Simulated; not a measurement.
# The crystal structure of Li₂ZrN₂

Li₂ZrN₂ in the trigonal space group P3̄m1, a = 3.259 Å and c = 5.418 Å. This is the relaxed structure, by PBEsol.

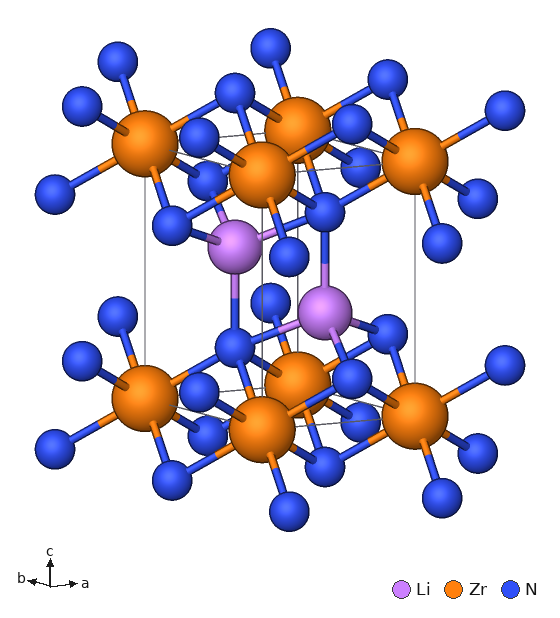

The frame is the conventional cell. Atoms beyond the cell are drawn where they complete the neighbours of those inside.

## Read from the plot

1. By how many N atoms is Li surrounded, and in which shape?
2. How many N atoms surround each Zr, and how are they arranged?

## Answers

1. Four N, at the corners of a distorted tetrahedron, 2.07–2.14 Å away.
2. Six N, at the corners of an octahedron, 2.23 Å away.

Whether Li₂ZrN₂ takes this structure at room conditions isn't tested here.

Measured cost: 20 s on 1 thread of AMD EPYC 9R14 (Zen 4), shared host (cell relaxation, PBEsol, Li2ZrN2, 5 atoms, k-mesh 9×9×5, cutoff 420 eV).
